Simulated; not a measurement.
## Tl_Al in AlN (P6_3mc), charge +1

One charge state (+1) of a substitutional impurity in AlN (P6_3mc), run in a cell of 72 host atoms with 1 Al taken out and 1 Tl put in.

Main program and level: unnamed code; plane-wave PAW DFT, r2SCAN; relaxation and single points of a defect supercell at fixed charge in a uniform background.

### Step 1. Starting point

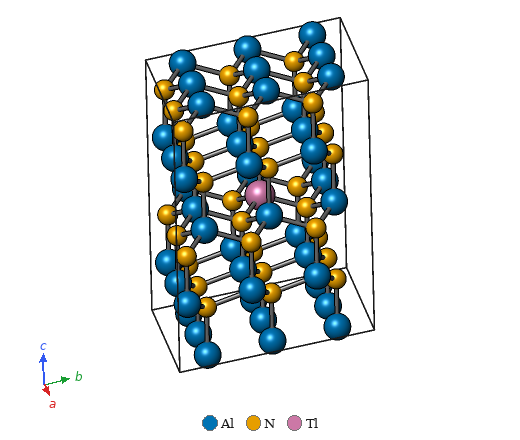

Start, viewed slightly off an axis; aluminium blue, nitrogen orange, thallium pink. Some periodic images of atoms are drawn too.

The cell holds 72 atoms: 35 Al, 36 N and 1 Tl. Cell: a = 9.320 Å, b = 9.320 Å, c = 9.956 Å, α = 90.0°, β = 90.0°, γ = 120.0°. It derives from AlN (space group P6_3mc). Nearest the centre at fractional (0.444, 0.556, 0.500): Tl34 at 0.00 Å, N11 at 1.89 Å, N43 at 1.89 Å, N35 at 1.89 Å, N40 at 1.90 Å, Al9 at 3.07 Å, Al13 at 3.07 Å, Al41 at 3.07 Å. The cell carries charge +1.

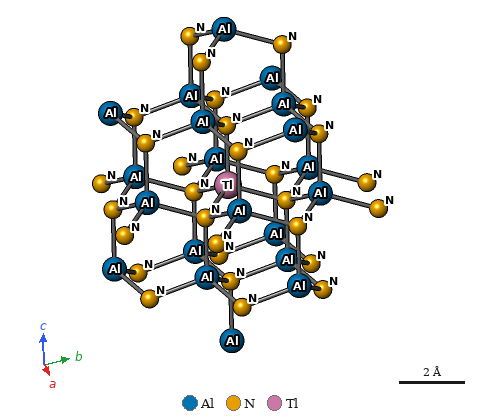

The atoms within 5 Å of the centre.

Coordinates:

```xyz
72
Lattice="9.3196 0.0000 0.0000 -4.6598 8.0710 0.0000 0.0000 0.0000 9.9565" Properties=species:S:1:pos:R:3 pbc="T T T"
Al    1.5533    0.8968    2.4852
Al    0.0000    1.7936    4.9743
N     1.5533    0.8968    4.3848
N     0.0000    1.7936    1.8957
Al    1.5533    0.8968    7.4634
Al    0.0000    1.7936    9.9525
N     1.5533    0.8968    9.3631
N     0.0000    1.7936    6.8739
Al    0.0000    3.5871    2.4852
Al   -1.5533    4.4839    4.9743
N     0.0000    3.5871    4.3848
N    -1.5533    4.4839    1.8957
Al    0.0000    3.5871    7.4634
Al   -1.5533    4.4839    9.9525
N     0.0000    3.5871    9.3631
N    -1.5533    4.4839    6.8739
Al   -1.5533    6.2774    2.4852
Al   -3.1065    7.1742    4.9743
N    -1.5533    6.2774    4.3848
N    -3.1065    7.1742    1.8957
Al   -1.5533    6.2774    7.4634
Al   -3.1065    7.1742    9.9525
N    -1.5533    6.2774    9.3631
N    -3.1065    7.1742    6.8739
Al    4.6598    0.8968    2.4852
Al    3.1065    1.7936    4.9743
N     4.6598    0.8968    4.3848
N     3.1065    1.7936    1.8957
Al    4.6598    0.8968    7.4634
Al    3.1065    1.7936    9.9525
N     4.6598    0.8968    9.3631
N     3.1065    1.7936    6.8739
Al    3.1065    3.5871    2.4852
Tl    1.5533    4.4839    4.9743
N     3.1065    3.5871    4.3848
N     1.5533    4.4839    1.8957
Al    3.1065    3.5871    7.4634
Al    1.5533    4.4839    9.9525
N     3.1065    3.5871    9.3631
N     1.5533    4.4839    6.8739
Al    1.5533    6.2774    2.4852
Al    0.0000    7.1742    4.9743
N     1.5533    6.2774    4.3848
N     0.0000    7.1742    1.8957
Al    1.5533    6.2774    7.4634
Al    0.0000    7.1742    9.9525
N     1.5533    6.2774    9.3631
N     0.0000    7.1742    6.8739
Al    7.7663    0.8968    2.4852
Al    6.2130    1.7936    4.9743
N     7.7663    0.8968    4.3848
N     6.2130    1.7936    1.8957
Al    7.7663    0.8968    7.4634
Al    6.2130    1.7936    9.9525
N     7.7663    0.8968    9.3631
N     6.2130    1.7936    6.8739
Al    6.2130    3.5871    2.4852
Al    4.6598    4.4839    4.9743
N     6.2130    3.5871    4.3848
N     4.6598    4.4839    1.8957
Al    6.2130    3.5871    7.4634
Al    4.6598    4.4839    9.9525
N     6.2130    3.5871    9.3631
N     4.6598    4.4839    6.8739
Al    4.6598    6.2774    2.4852
Al    3.1065    7.1742    4.9743
N     4.6598    6.2774    4.3848
N     3.1065    7.1742    1.8957
Al    4.6598    6.2774    7.4634
Al    3.1065    7.1742    9.9525
N     4.6598    6.2774    9.3631
N     3.1065    7.1742    6.8739
```

Screening for the image-charge correction: ε∞ = (4.49, 4.49, 4.72), ε0 = (8.15, 8.15, 9.65), computed on the host (DFPT, PBEsol, on the r2SCAN cell), and a cell off the functional's own equilibrium shifts the ionic part.

The cell's shortest repeat is 9.3 Å.

Spin is on, and the cell's moment is fixed at 3 μB.

### Step 2. Relaxation, r2SCAN

Each atom starts 0.05 Å or so off its site in a random direction: a symmetric start keeps its symmetry, and would miss off-centre moves and Jahn–Teller distortions. Forces are taken at one point at (¼, ¼, ¼). The cell holds 1 electron fewer than the neutral one, with a uniform background that keeps it neutral on the whole. The moment is locked at 3 μB to get this spin state; other moments, where tried, are runs of their own.

qp1_M3.relax/input.yaml

```yaml
crystal:
  lattice:
    - [9.31956554, 9.0e-08, 0.0]
    - [-4.65978284, 8.07098046, 0.0]
    - [0.0, 0.0, 9.95647772]
  atoms:
    - { symbol: Al, position: [0.22222222, 0.11111111, 0.24960167] }
    - { symbol: Al, position: [0.11111111, 0.22222222, 0.49960167] }
    - { symbol: "N", position: [0.22222222, 0.11111111, 0.44039833] }
    - { symbol: "N", position: [0.11111111, 0.22222222, 0.19039833] }
    - { symbol: Al, position: [0.22222222, 0.11111111, 0.74960167] }
    - { symbol: Al, position: [0.11111111, 0.22222222, 0.99960167] }
    - { symbol: "N", position: [0.22222222, 0.11111111, 0.94039833] }
    - { symbol: "N", position: [0.11111111, 0.22222222, 0.69039833] }
    - { symbol: Al, position: [0.22222222, 0.44444444, 0.24960167] }
    - { symbol: Al, position: [0.11111111, 0.55555556, 0.49960167] }
    - { symbol: "N", position: [0.22222222, 0.44444444, 0.44039833] }
    - { symbol: "N", position: [0.11111111, 0.55555556, 0.19039833] }
    - { symbol: Al, position: [0.22222222, 0.44444444, 0.74960167] }
    - { symbol: Al, position: [0.11111111, 0.55555556, 0.99960167] }
    - { symbol: "N", position: [0.22222222, 0.44444444, 0.94039833] }
    - { symbol: "N", position: [0.11111111, 0.55555556, 0.69039833] }
    - { symbol: Al, position: [0.22222222, 0.77777778, 0.24960167] }
    - { symbol: Al, position: [0.11111111, 0.88888889, 0.49960167] }
    - { symbol: "N", position: [0.22222222, 0.77777778, 0.44039833] }
    - { symbol: "N", position: [0.11111111, 0.88888889, 0.19039833] }
    - { symbol: Al, position: [0.22222222, 0.77777778, 0.74960167] }
    - { symbol: Al, position: [0.11111111, 0.88888889, 0.99960167] }
    - { symbol: "N", position: [0.22222222, 0.77777778, 0.94039833] }
    - { symbol: "N", position: [0.11111111, 0.88888889, 0.69039833] }
    - { symbol: Al, position: [0.55555556, 0.11111111, 0.24960167] }
    - { symbol: Al, position: [0.44444444, 0.22222222, 0.49960167] }
    - { symbol: "N", position: [0.55555556, 0.11111111, 0.44039833] }
    - { symbol: "N", position: [0.44444444, 0.22222222, 0.19039833] }
    - { symbol: Al, position: [0.55555556, 0.11111111, 0.74960167] }
    - { symbol: Al, position: [0.44444444, 0.22222222, 0.99960167] }
    - { symbol: "N", position: [0.55555556, 0.11111111, 0.94039833] }
    - { symbol: "N", position: [0.44444444, 0.22222222, 0.69039833] }
    - { symbol: Al, position: [0.55555556, 0.44444444, 0.24960167] }
    - { symbol: Tl, position: [0.44444444, 0.55555556, 0.49960167] }
    - { symbol: "N", position: [0.55555556, 0.44444444, 0.44039833] }
    - { symbol: "N", position: [0.44444444, 0.55555556, 0.19039833] }
    - { symbol: Al, position: [0.55555556, 0.44444444, 0.74960167] }
    - { symbol: Al, position: [0.44444444, 0.55555556, 0.99960167] }
    - { symbol: "N", position: [0.55555556, 0.44444444, 0.94039833] }
    - { symbol: "N", position: [0.44444444, 0.55555556, 0.69039833] }
    - { symbol: Al, position: [0.55555556, 0.77777778, 0.24960167] }
    - { symbol: Al, position: [0.44444444, 0.88888889, 0.49960167] }
    - { symbol: "N", position: [0.55555556, 0.77777778, 0.44039833] }
    - { symbol: "N", position: [0.44444444, 0.88888889, 0.19039833] }
    - { symbol: Al, position: [0.55555556, 0.77777778, 0.74960167] }
    - { symbol: Al, position: [0.44444444, 0.88888889, 0.99960167] }
    - { symbol: "N", position: [0.55555556, 0.77777778, 0.94039833] }
    - { symbol: "N", position: [0.44444444, 0.88888889, 0.69039833] }
    - { symbol: Al, position: [0.88888889, 0.11111111, 0.24960167] }
    - { symbol: Al, position: [0.77777778, 0.22222222, 0.49960167] }
    - { symbol: "N", position: [0.88888889, 0.11111111, 0.44039833] }
    - { symbol: "N", position: [0.77777778, 0.22222222, 0.19039833] }
    - { symbol: Al, position: [0.88888889, 0.11111111, 0.74960167] }
    - { symbol: Al, position: [0.77777778, 0.22222222, 0.99960167] }
    - { symbol: "N", position: [0.88888889, 0.11111111, 0.94039833] }
    - { symbol: "N", position: [0.77777778, 0.22222222, 0.69039833] }
    - { symbol: Al, position: [0.88888889, 0.44444444, 0.24960167] }
    - { symbol: Al, position: [0.77777778, 0.55555556, 0.49960167] }
    - { symbol: "N", position: [0.88888889, 0.44444444, 0.44039833] }
    - { symbol: "N", position: [0.77777778, 0.55555556, 0.19039833] }
    - { symbol: Al, position: [0.88888889, 0.44444444, 0.74960167] }
    - { symbol: Al, position: [0.77777778, 0.55555556, 0.99960167] }
    - { symbol: "N", position: [0.88888889, 0.44444444, 0.94039833] }
    - { symbol: "N", position: [0.77777778, 0.55555556, 0.69039833] }
    - { symbol: Al, position: [0.88888889, 0.77777778, 0.24960167] }
    - { symbol: Al, position: [0.77777778, 0.88888889, 0.49960167] }
    - { symbol: "N", position: [0.88888889, 0.77777778, 0.44039833] }
    - { symbol: "N", position: [0.77777778, 0.88888889, 0.19039833] }
    - { symbol: Al, position: [0.88888889, 0.77777778, 0.74960167] }
    - { symbol: Al, position: [0.77777778, 0.88888889, 0.99960167] }
    - { symbol: "N", position: [0.88888889, 0.77777778, 0.94039833] }
    - { symbol: "N", position: [0.77777778, 0.88888889, 0.69039833] }
  host:
    repeats: [3, 3, 2]
    atoms:
      - { symbol: Al, position: [0.66666667, 0.33333333, 0.49920333] }
      - { symbol: Al, position: [0.33333333, 0.66666667, 0.99920333] }
      - { symbol: "N", position: [0.66666667, 0.33333333, 0.88079667] }
      - { symbol: "N", position: [0.33333333, 0.66666667, 0.38079667] }
total_charge: 1
basis:
  ecutwfc: 500
  xc_grid: 2
hamiltonian:
  xc: r2scan
  pseudopotentials: { kind: paw, paw: { folder: soft_1 } }
kpoints:
  mp_grid: { grid: [1, 1, 1], shift: [0.25, 0.25, 0.25] }
magnetization:
  spin_polarized: true
  initial_magnetization: 3
  spin_locking: { lock_magnetization: hard }
scf:
  occupations: { method: fixed }
  max_iter: 60
output:
  forces: true
  charged_corrections:
    epsilon: [4.49, 4.49, 4.72]
    static_epsilon: [8.15, 8.15, 9.65]
    defect_position: [0.444444, 0.555556, 0.499602]
relax:
  f_tol: 0.02
  max_steps: 80
  random_displacement: { amplitude: 0.05, seed: 4941 }
checkpoint:
  write: "../qp1_M3.relax.run"
  compress: false
  write_wavefunctions: true
  write_every: 100000
```

The run is started by

```bash
$ dft run input.yaml --threads 4 --pin off --max-ram 15073MiB --backend cpu --events-out ev --progress --plain --runs-dir out
```

Numbers of over 12 decimals in the logs are rounded to 6 here.

Log:

```text
[... repeated set-up lines and file paths are left out, and long positions are rounded to six places ...]
Warning: This run holds its total moment fixed (magnetization.spin_locking.lock_magnetization: hard) and mixes its density by anderson or broyden (scf.mixing.algorithm, typed or taken by auto). [...]
Engine: dft, aarch64-unknown-linux-gnu
Pseudopotentials: kind: paw
Pseudopotential: Al, paw, valence charge 3, recommended cutoff 500 eV (meta_gga), soft_1/Al.paw
Pseudopotential: N, paw, valence charge 5, recommended cutoff 500 eV (meta_gga), soft_1/N.paw
Pseudopotential: Tl, paw, valence charge 13, recommended cutoff 500 eV (meta_gga), soft_1/Tl.paw
Functional definition: r2SCAN
  parameter k0 = 0.174
  parameter k1 = 0.065
  parameter a1 = 4.9479
  exchange = r2scan_x(k0 = k0, k1 = k1, a1 = a1)
  correlation = r2scan_c
Crystal: 72 atoms, lattice volume = 748.907 Å³
Basis set: ecut = 500 eV, 18913 PW (Γ), exchange–correlation on 144×144×150 points (8 copies of the dense FFT grid, shifted against one another)
Bands: 222, of which v1, the nominal top of the filled ones, is band 149 counted from 1 (148 counted from 0)
Symmetry: 1 space group operations
k-points: 1
Non-local potential: Al, projectors of the file, l = 0: 2, l = 1: 2, l = 2: 1
Non-local potential: N, projectors of the file, l = 0: 2, l = 1: 2, l = 2: 1
Non-local potential: Tl, projectors of the file, l = 0: 2, l = 1: 2, l = 2: 2, l = 3: 1
PAW form: soft (Blöchl's): semilocal exchange-correlation on the pseudo side does not see the compensation charge
PAW frozen core: Al, regenerated for the run's functional (the file was generated under x = pbe(κ = 0.804, μ = 0.219515), c = pbe(β = 0.066725))
PAW frozen core: N, regenerated for the run's functional (the file was generated under x = pbe(κ = 0.804, μ = 0.219515), c = pbe(β = 0.066725))
PAW frozen core: Tl, regenerated for the run's functional (the file was generated under x = pbe(κ = 0.804, μ = 0.219515), c = pbe(β = 0.066725))
PAW one-centre angular grid: Al, 302 points (default); XC on 160 Gauss nodes
PAW one-centre angular grid: N, 302 points (default); XC on 160 Gauss nodes
PAW one-centre angular grid: Tl, 590 points (default); XC on 160 Gauss nodes
Initial density: superposition of atomic densities (chi_scale 0.1, normalization cell, long waves kept (reshape's long-wave potential 0.33 eV rms))
Starting moments: Σ|m| = 3 μB on 72 of 72 sites
Initial wavefunctions: pseudopotential atomic-orbital guess
Functional: x = r2scan, c = r2scan; τ floored in thin density (d = 2e-4 eV/Å³)
SCF iter   1: F=—  HF=-44375.484308 eV  |F-HF|=—  |Δ(HF+E_count)|=         —  Δρ=6.92e-2 (↑6.92e-2 ↓6.65e-2)  dr2=1.74e2  dr2_τ=4.86e0  dr2_m=1.45e-1  M=3.000 μB ∫|m|=3.002 μB  β_m=1.20  ethr=3.10e-3  ⟨swp⟩=4.0  Hψ=1518  notcnv=0  defer=134
preconditioner: auto → Resta (q_TF=auto, 2.339 Å⁻¹)  ε∞=3.3  [insulator: Δε(μ)=0.029 eV  Ē_g=15.370 eV  n_scr=162 (ndim 8)  ℏωp=23.3 eV  f_vac=0.000  ε∞_Penn≈3.3]
spin=Collinear: Resta preconditioning applied to the charge; magnetization (m = ρ↑ − ρ↓) channel mixes plain (no charge-response kernel on spin).
SCF iter   2: F=—  HF=-44340.910694 eV  |F-HF|=—  |Δ(HF+E_count)|=    3.46e1  Δρ=3.57e-2 (↑3.52e-2 ↓3.57e-2)  dr2=4.59e1  dr2_τ=4.07e-1  dr2_m=1.45e-1  M=3.000 μB ∫|m|=3.141 μB  β_m=1.20  ethr=3.10e-3  ⟨swp⟩=3.0  Hψ=776  notcnv=0  defer=138  κ⁻¹=1.0e0(r=1)
SCF iter   3: F=—  HF=-44336.209257 eV  |F-HF|=—  |Δ(HF+E_count)|=    4.70e0  Δρ=1.82e-2 (↑1.81e-2 ↓1.82e-2)  dr2=6.79e0  dr2_τ=7.24e-2  dr2_m=4.91e-2  M=3.000 μB ∫|m|=3.215 μB  β_m=1.20  ethr=3.10e-3  ⟨swp⟩=3.0  Hψ=704  notcnv=0  defer=139  κ⁻¹=7.5e-2(r=2)
SCF iter   4: F=—  HF=-44336.873289 eV  |F-HF|=—  |Δ(HF+E_count)|=   6.64e-1  Δρ=1.22e-2 (↑1.22e-2 ↓1.20e-2)  dr2=2.27e0  dr2_τ=3.47e-2  dr2_m=8.99e-3  M=3.000 μB ∫|m|=3.117 μB  β_m=1.20  ethr=2.29e-3  ⟨swp⟩=3.0  Hψ=679  notcnv=0  defer=143  κ⁻¹=1.5e-2(r=3)
[...]
Magnetization: 3.0000 μB (150.0000 up, 147.0000 down)
Absolute magnetization: 3.2903 μB (∫|ρ↑−ρ↓|, with the PAW one-centre terms)
Spin contamination: 0.0181 ħ² per cell (⟨S²⟩ above its minimum at these occupations)
Per-site moments (μB) at R_I (Å): [(0.000152816, 0.773413), (-0.000764001, 0.759817), (0.011135, 0.772611), [... 69 left out ...]
Free energy (F): -44344.212599 eV
Harris-Foulkes:  -44344.212599 eV  (|F-HF|=3.08e-8)
Internal energy: -44344.212599 eV  (E = F + TS)
E sigma→0 (E₀):  -44344.212599 eV
Fermi energy:    8.691741 (↑ 9.737812, ↓ 7.029712) eV
--- Per-component energies (eV) ---
  E_band       = 449.950403
  E_kinetic    = 5921.798797
  E_local      = -8499.146855  (includes V_loc(G=0)·N_el)
  E_nonlocal   = 1883.539013
  E_hartree    = 3189.809452
  E_xc         = -3598.691316
  E_vxc        = -4336.647605  (∫ρ·V_xc dr)
  E_paw        = -31519.276100  (= ΣΔE_a)
  E_vpaw       = -1132.895314  (= ΣTr[D̂ρ^β])
  E_aug_tail   = 0.000290  (compensation charges beyond the density's cutoff)
  E_vtau       = 233.682679  (kinetic-family band-sum trace: ∫τ·v_τ [+ j·A + Jᵃ·Aᵃ] dr)
  E_ewald      = -11720.117318
  E_core_change = -2.128563  (= ΣΔE_core)
  E_smearing   = -0.000000  (= −TS)
  E_closure    = -0.000000  (closes the sum)
  E_deformation_potential = 17.520294  (in the stress; not in F)
  Σ components = -44344.212599   (vs F -44344.212599, Δ=0.00e0)
--- Forces (eV/Å), atoms counted from 1 ---
  atom   1  Al     0.00219598     0.00255744     0.00032054
  atom   2  Al    -0.00633768     0.00766687    -0.00983389
  [... 6 atoms left out ...]
  atom   9  Al     0.00196889     0.00057000     0.00266963
  [... 1 atom left out ...]
  atom  11  N      0.01793345    -0.00011703     0.01060834
  [... 1 atom left out ...]
  atom  13  Al     0.00367617    -0.00207713    -0.00524920
  [... 20 atoms left out ...]
  atom  34  Tl    -0.00376753     0.00574875    -0.00421983
  atom  35  N      0.00028317    -0.00519496    -0.00181435
  [... 1 atom left out ...]
  atom  37  Al    -0.00053224     0.00253141    -0.00897096
  [... 2 atoms left out ...]
  atom  40  N     -0.00116177    -0.00698437     0.01302396
  atom  41  Al     0.00010378    -0.00575250    -0.00016989
  [... 1 atom left out ...]
  atom  43  N      0.00199714    -0.00100712    -0.00542070
  [... 1 atom left out ...]
  atom  45  Al     0.00485533     0.00345938    -0.00284434
  [... 27 atoms left out ...]
  max |Σ_I F_I| component: 3.99e-2 eV/Å
--- Charged-cell corrections in eV (Makov–Payne, q = +1.000 e, ε = [8.150, 8.150, 9.650]) ---
  F (periodic)     = -44344.212599  (uncorrected; the corrections below are reported, never added to it)
  E_corr1          = +0.262777  (monopole, q²α_M/2ε̄L, of the cell on which ε is isotropic)
  F Makov-Payne    = -44343.949822  (F + E_corr1; no measured alignment; for a localised charge, not one spread in a band: unchecked)
  no potential alignment in this run, which stands beside a crystal: run the host's input off dft write-host-input, and read the two finished runs by dft place-levels (neither reads a slab, a wire or a sheet, whose cell leaves a vacuum)
--- Band table (eV) ---
  k-point 0 ↑: bands = ["-8.6717", "-8.4022", "-8.2979", "-8.1772", [... 214 left out ...] "18.3121", "18.4067", "18.4907", "18.6273"]
  k-point 0 ↓: bands = ["-8.4955", "-8.1880", "-8.1742", "-8.0266", [... 214 left out ...] "18.3502", "18.4538", "18.5319", "18.7301"]
--- Relaxed structure (7 steps of the walk, 6 accepted, 0 SCFs on fresh bases) ---
  F+E_penalty+E_count = -44344.21259948 eV   max|allowed force component| = 1.784e-2 eV/Å
  atoms:
    - { symbol: Al, position: [0.221015, 0.109513, 0.248886] }
    - { symbol: Al, position: [0.105415, 0.216809, 0.500585] }
    [... 6 atoms left out ...]
    - { symbol: Al, position: [0.215692, 0.439957, 0.241564] }
    [... 1 atom left out ...]
    - { symbol: N, position: [0.183292, 0.424432, 0.427712] }
    [... 1 atom left out ...]
    - { symbol: Al, position: [0.210893, 0.438867, 0.759858] }
    [... 20 atoms left out ...]
    - { symbol: Tl, position: [0.442764, 0.555010, 0.501255] }
    - { symbol: N, position: [0.579803, 0.418610, 0.421474] }
    [... 1 atom left out ...]
    - { symbol: Al, position: [0.558148, 0.440222, 0.759276] }
    [... 2 atoms left out ...]
    - { symbol: N, position: [0.442274, 0.556431, 0.744834] }
    - { symbol: Al, position: [0.558503, 0.782743, 0.241801] }
    [... 1 atom left out ...]
    - { symbol: N, position: [0.573936, 0.814692, 0.428137] }
    [... 1 atom left out ...]
    - { symbol: Al, position: [0.559732, 0.787682, 0.759931] }
    [... 27 atoms left out ...]
[key lines of the parts left out:]
SCF converged after 2 iterations
```

Run time: 3.9 min. Hardware: 4 threads of Arm Neoverse V2, shared host; peak memory 2.8 GiB.

[end of part 1 of 2]

[Logs are printed without paths, hosts, clocks, repeated set-up lines and the standing remarks that a program may print on its own settings, such as how far it seeks lower states.]

[Hosts, paths, dates, database ids (printed as entryN), source tags and the programs' standing remarks are cut or masked in the printed files.]

[A defect's name tells the site on which it was built; relaxed atoms can leave that site.]

[For some hosts the program warned that the k-mesh of the response run may be too coarse for force constants and the static dielectric constant; such warnings are not shown here.]
